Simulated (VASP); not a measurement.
# ZnCu: vacancies and antisites compared, part 2 of 6

Wanted: a map of the native defects of ZnCu, all in one supercell and at one level. The start is a cell from a database of measured crystal structures.

VASP 6.6.1, plane waves and PAW; the level of theory is named at each step.

So far. Step 2 (Relaxing the host crystal): The run ended after 2 ionic steps, 0.003 eV below its first step, once forces and stress met EDIFFG = -0.02.

## Step 3: The perfect supercell

Level of this step: PBE; plane waves and PAW (Zn, Cu) (VASP).

System of this step: ZnCu. The cell holds 54 atoms: 27 Zn and 27 Cu. Its edges and angles: a = 8.890 Å, b = 8.890 Å, c = 8.890 Å, α = 90.0°, β = 90.0°, γ = 90.0°. It derives from ZnCu.

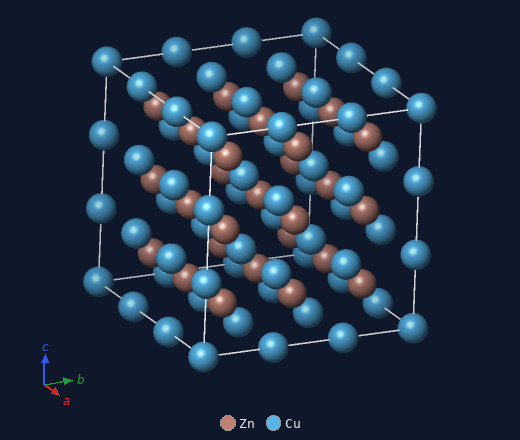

The cell of this step (zinc pink, copper blue). Some periodic images of atoms are drawn too.

The same cell, mesh and cutoff without the defect give the energy to subtract and, in a gapped host, the band edges to count from, so that most errors cancel.

The input, INCAR:

```
SYSTEM = ZnCu
PREC = Normal
ENCUT = 300
EDIFF = 1E-05
NELM = 120
ISMEAR = 1
SIGMA = 0.2
LREAL = Auto
ALGO = Fast
GGA = PE
NBANDS = 360
LASPH = .TRUE.
LORBIT = 11
LWAVE = .FALSE.
LCHARG = .FALSE.
KPAR = 4
NCORE = 2
```

The input, POSCAR:

```
ZnCu
1.0
    8.8895031273      0.0000000000      0.0000000000
    0.0000000000      8.8895031273      0.0000000000
    0.0000000000      0.0000000000      8.8895031273
Zn Cu
27 27
Direct
    0.1666666667      0.1666666667      0.1666666667
    0.1666666667      0.1666666667      0.5000000000
    0.1666666667      0.1666666667      0.8333333333
    0.1666666667      0.5000000000      0.1666666667
    0.1666666667      0.5000000000      0.5000000000
    0.1666666667      0.5000000000      0.8333333333
    0.1666666667      0.8333333333      0.1666666667
    0.1666666667      0.8333333333      0.5000000000
    0.1666666667      0.8333333333      0.8333333333
    0.5000000000      0.1666666667      0.1666666667
    0.5000000000      0.1666666667      0.5000000000
    0.5000000000      0.1666666667      0.8333333333
    0.5000000000      0.5000000000      0.1666666667
    0.5000000000      0.5000000000      0.5000000000
    0.5000000000      0.5000000000      0.8333333333
    0.5000000000      0.8333333333      0.1666666667
    0.5000000000      0.8333333333      0.5000000000
    0.5000000000      0.8333333333      0.8333333333
    0.8333333333      0.1666666667      0.1666666667
    0.8333333333      0.1666666667      0.5000000000
    0.8333333333      0.1666666667      0.8333333333
    0.8333333333      0.5000000000      0.1666666667
    0.8333333333      0.5000000000      0.5000000000
    0.8333333333      0.5000000000      0.8333333333
    0.8333333333      0.8333333333      0.1666666667
    0.8333333333      0.8333333333      0.5000000000
    0.8333333333      0.8333333333      0.8333333333
    0.0000000000      0.0000000000      0.0000000000
    0.0000000000      0.0000000000      0.3333333333
    0.0000000000      0.0000000000      0.6666666667
    0.0000000000      0.3333333333      0.0000000000
    0.0000000000      0.3333333333      0.3333333333
    0.0000000000      0.3333333333      0.6666666667
    0.0000000000      0.6666666667      0.0000000000
    0.0000000000      0.6666666667      0.3333333333
    0.0000000000      0.6666666667      0.6666666667
    0.3333333333      0.0000000000      0.0000000000
    0.3333333333      0.0000000000      0.3333333333
    0.3333333333      0.0000000000      0.6666666667
    0.3333333333      0.3333333333      0.0000000000
    0.3333333333      0.3333333333      0.3333333333
    0.3333333333      0.3333333333      0.6666666667
    0.3333333333      0.6666666667      0.0000000000
    0.3333333333      0.6666666667      0.3333333333
    0.3333333333      0.6666666667      0.6666666667
    0.6666666667      0.0000000000      0.0000000000
    0.6666666667      0.0000000000      0.3333333333
    0.6666666667      0.0000000000      0.6666666667
    0.6666666667      0.3333333333      0.0000000000
    0.6666666667      0.3333333333      0.3333333333
    0.6666666667      0.3333333333      0.6666666667
    0.6666666667      0.6666666667      0.0000000000
    0.6666666667      0.6666666667      0.3333333333
    0.6666666667      0.6666666667      0.6666666667
```

The input, KPOINTS:

```
Automatic mesh
0
Monkhorst-Pack
3 3 3
0 0 0
```

PAW data sets: Zn and Cu (PBE family, release 64).

Launch:

```sh
mpirun -np 8 vasp_std
```

The program printed:

```text
[banner, memory and clock lines left out]
running    8 mpi-ranks, on    1 nodes
 distrk:  each k-point on    2 cores,    4 groups
 distr:  one band on    2 cores,    1 groups

 POSCAR found type information on POSCAR ZnCu
 POSCAR found :  2 types and      54 ions
 LDA part: xc-table for (Slater+PW92), standard interpolation
 POSCAR, INCAR and KPOINTS ok, starting setup
 FFT: planning ... GRIDC
 FFT: planning ... GRID_SOFT
 FFT: planning ... GRID
 WAVECAR not read
 entering main loop
       N       E                     dE             d eps       ncg     rms          rms(c)
DAV:   1     0.524304345689E+04    0.52430E+04   -0.18207E+05  2880   0.196E+03
DAV:   2     0.758669185168E+03   -0.44844E+04   -0.43624E+04  2880   0.524E+02
DAV:   3    -0.114650120067E+03   -0.87332E+03   -0.82489E+03  2880   0.233E+02
DAV:   4    -0.162660086912E+03   -0.48010E+02   -0.46709E+02  3264   0.691E+01
DAV:   5    -0.163670071764E+03   -0.10100E+01   -0.10035E+01  3528   0.987E+00    0.487E+01
RMM:   6    -0.157874534277E+03    0.57955E+01   -0.41340E+02  2999   0.749E+01    0.319E+01
RMM:   7    -0.135120323660E+03    0.22754E+02   -0.11898E+02  2933   0.401E+01    0.107E+01
RMM:   8    -0.135092880185E+03    0.27443E-01   -0.18458E+00  3102   0.414E+00    0.568E+00
RMM:   9    -0.135006227045E+03    0.86653E-01   -0.87372E-01  3267   0.233E+00    0.723E-01
RMM:  10    -0.135013176465E+03   -0.69494E-02   -0.19228E-01  3289   0.110E+00    0.434E-01
RMM:  11    -0.135014467709E+03   -0.12912E-02   -0.31619E-02  3406   0.480E-01    0.277E-01
RMM:  12    -0.135014336299E+03    0.13141E-03   -0.17077E-02  3179   0.482E-01    0.188E-01
RMM:  13    -0.135014153915E+03    0.18238E-03   -0.40751E-03  3283   0.197E-01    0.492E-02
RMM:  14    -0.135014253845E+03   -0.99931E-04   -0.12218E-03  3384   0.654E-02    0.351E-02
RMM:  15    -0.135014299426E+03   -0.45580E-04   -0.18562E-04  3067   0.313E-02    0.500E-02
RMM:  16    -0.135014258386E+03    0.41040E-04   -0.21419E-04  3073   0.520E-02    0.192E-02
RMM:  17    -0.135014256524E+03    0.18623E-05   -0.47260E-05  2357   0.187E-02
   1 F= -.13501426E+03 E0= -.13501674E+03  d E =0.746486E-02
```

It took 2.3 min on 8 MPI ranks of AMD EPYC 7R43, shared host; peak memory 2.2 GiB; 18 min of CPU time.

Parts of OUTCAR (step 3):

```text
  LATTYP: Found a simple cubic cell.
 ALAT       =     8.8895031273

The static configuration has the point symmetry O_h .

 Found      4 irreducible k-points:

   k-points           NKPTS =      4   k-points in BZ     NKDIM =      4   number of bands    NBANDS=    360

   dimension x,y,z NGX =    40 NGY =   40 NGZ =   40
   dimension x,y,z NGXF=    80 NGYF=   80 NGZF=   80

   ENCUT  =  300.0 eV  22.05 Ry    4.70 a.u.  12.55 12.55 12.55*2*pi/ulx,y,z

   NELECT =     621.0000    total number of electrons

 E-fermi :   5.4396

 k-point     1 :       0.0000    0.0000    0.0000
  band No.  band energies     occupation
    ...
    311       5.3775      1.49866
    312       5.3775      1.49866
    313       5.3775      1.49866
    314       5.3775      1.49845
    315       5.3775      1.49845
    316       7.5938     -0.00000
    317       7.5938     -0.00000
    318       7.5938     -0.00000
    319       7.5938     -0.00000
    320       7.5938     -0.00000
    ...

 k-point     2 :       0.3333    0.0000    0.0000
  band No.  band energies     occupation
    ...
    306       4.8129      2.00009
    307       5.3060      1.89667
    308       5.3060      1.89666
    309       5.3060      1.89646
    310       5.3060      1.89646
    311       5.7413     -0.05456
    312       5.7413     -0.05454
    313       5.7413     -0.05454
    314       5.7414     -0.05453
    315       6.1323     -0.00001
    ...

  Total       -2.0376673     -2.0376673     -2.0376673      0.0000000      0.0000000      0.0000000
  in kB       -4.6474145     -4.6474145     -4.6474145      0.0000000      0.0000000      0.0000000
  external PRESSURE =      -4.6474145 kB  Pullay stress =       0.0000000 kB

  energy-cutoff  :      300.00
  volume of cell :      702.48
      direct lattice vectors                 reciprocal lattice vectors
     8.889503127  0.000000000  0.000000000     0.112492227  0.000000000  0.000000000
     0.000000000  8.889503127  0.000000000     0.000000000  0.112492227  0.000000000
     0.000000000  0.000000000  8.889503127     0.000000000  0.000000000  0.112492227

 POSITION                                       TOTAL-FORCE (eV/Angst)
 -----------------------------------------------------------------------------------
      1.48158      1.48158      1.48158         0.000000     -0.000000     -0.000000
      1.48158      1.48158      4.44475         0.000000     -0.000000     -0.000000
      1.48158      1.48158      7.40792         0.000000     -0.000000      0.000000
      1.48158      4.44475      1.48158         0.000000     -0.000000      0.000000
      1.48158      4.44475      4.44475         0.000000     -0.000000      0.000000
      1.48158      4.44475      7.40792        -0.000000     -0.000000     -0.000000
      1.48158      7.40792      1.48158         0.000000      0.000000     -0.000000
      1.48158      7.40792      4.44475         0.000000      0.000000     -0.000000
      1.48158      7.40792      7.40792        -0.000000      0.000000      0.000000
      4.44475      1.48158      1.48158        -0.000000      0.000000     -0.000000
      4.44475      1.48158      4.44475        -0.000000      0.000000     -0.000000
      4.44475      1.48158      7.40792        -0.000000      0.000000      0.000000
      4.44475      4.44475      1.48158        -0.000000      0.000000      0.000000
      4.44475      4.44475      4.44475        -0.000000      0.000000      0.000000
      4.44475      4.44475      7.40792        -0.000000      0.000000     -0.000000
      4.44475      7.40792      1.48158        -0.000000     -0.000000     -0.000000
      4.44475      7.40792      4.44475        -0.000000     -0.000000      0.000000
      4.44475      7.40792      7.40792        -0.000000     -0.000000     -0.000000
      7.40792      1.48158      1.48158        -0.000000     -0.000000     -0.000000
      7.40792      1.48158      4.44475        -0.000000     -0.000000     -0.000000
      7.40792      1.48158      7.40792        -0.000000     -0.000000      0.000000
      7.40792      4.44475      1.48158        -0.000000     -0.000000      0.000000
      7.40792      4.44475      4.44475        -0.000000     -0.000000      0.000000
      7.40792      4.44475      7.40792        -0.000000     -0.000000     -0.000000
      7.40792      7.40792      1.48158         0.000000      0.000000      0.000000
      7.40792      7.40792      4.44475        -0.000000      0.000000      0.000000
      7.40792      7.40792      7.40792        -0.000000      0.000000      0.000000
      0.00000      0.00000      0.00000        -0.000000      0.000000     -0.000000
      0.00000      0.00000      2.96317        -0.000000      0.000000      0.000000
      0.00000      0.00000      5.92634         0.000000      0.000000     -0.000000
      0.00000      2.96317      0.00000        -0.000000      0.000000     -0.000000
      0.00000      2.96317      2.96317        -0.000000      0.000000      0.000000
      0.00000      2.96317      5.92634         0.000000      0.000000     -0.000000
      0.00000      5.92634      0.00000        -0.000000      0.000000     -0.000000
      0.00000      5.92634      2.96317        -0.000000      0.000000      0.000000
      0.00000      5.92634      5.92634        -0.000000      0.000000     -0.000000
      2.96317      0.00000      0.00000        -0.000000     -0.000000     -0.000000
      2.96317      0.00000      2.96317        -0.000000     -0.000000      0.000000
[...]
-----------------------------------------------------------------------------------
    total drift:                               -0.000000     -0.000000     -0.000000

  FREE ENERGIE OF THE ION-ELECTRON SYSTEM (eV)
  ---------------------------------------------------
  free  energy   TOTEN  =      -135.0142565237 eV

  energy  without entropy=     -135.0217213883  energy(sigma->0) =     -135.01674481

 total charge
# of ion       s       p       d       tot
------------------------------------------
    1        0.581   0.507   9.727  10.815
    2        0.581   0.507   9.727  10.815
    3        0.581   0.507   9.727  10.815
    4        0.581   0.507   9.727  10.815
    5        0.581   0.507   9.727  10.815
    6        0.581   0.507   9.727  10.815
    7        0.581   0.507   9.727  10.815
    8        0.581   0.507   9.727  10.815
    9        0.581   0.507   9.727  10.815
   10        0.581   0.507   9.727  10.815
   11        0.581   0.507   9.727  10.815
   12        0.581   0.507   9.727  10.815
   13        0.581   0.507   9.727  10.815
   14        0.581   0.507   9.727  10.815
   15        0.581   0.507   9.727  10.815
   16        0.581   0.507   9.727  10.815
   17        0.581   0.507   9.727  10.815
   18        0.581   0.507   9.727  10.815
   19        0.581   0.507   9.727  10.815
   20        0.581   0.507   9.727  10.815
   21        0.581   0.507   9.727  10.815
   22        0.581   0.507   9.727  10.815
   23        0.581   0.507   9.727  10.815
   24        0.581   0.507   9.727  10.815
   25        0.581   0.507   9.727  10.815
   26        0.581   0.507   9.727  10.815
   27        0.581   0.507   9.727  10.815
   28        0.424   0.367   9.181   9.972
   29        0.424   0.367   9.181   9.972
   30        0.424   0.367   9.181   9.972
   31        0.424   0.367   9.181   9.972
   32        0.424   0.367   9.181   9.972
   33        0.424   0.367   9.181   9.972
   34        0.424   0.367   9.181   9.972
   35        0.424   0.367   9.181   9.972
   36        0.424   0.367   9.181   9.972
   37        0.424   0.367   9.181   9.972
[...]
--------------------------------------------------
tot         27.147  23.598 510.502 561.247

[... 1 part as in an earlier step ...]

[... 5 further parts left out ...]
```

The k-mesh is coarse for a metal.

Numbers from this step:

```yaml
electronic_cycles: 17
electrons: 621
free_energy_toten: -135.0143 eV
energy_at_zero_smearing: -135.0167 eV
fermi_energy: 5.440 eV
```

The host is treated as a metal, as its relaxation found a gap under 0.3 eV or none, and only the neutral defect is run.

[end of part 2 of 6]

[Lines on the potential files, build, host, timing and source positions are cut from VASP's logs without a mark.]

[Logs are printed without paths, hosts, clocks, repeated set-up lines and the standing remarks that a program may print on its own settings, such as how far it seeks lower states.]

[Hosts, paths, dates, database ids (printed as entryN), source tags and the programs' standing remarks are cut or masked in the printed files.]

[Runs that stopped without an error message from VASP are left out.]

[In band tables of VASP the shares of atoms and orbitals are scaled to a sum of 1 inside the atoms' spheres.]
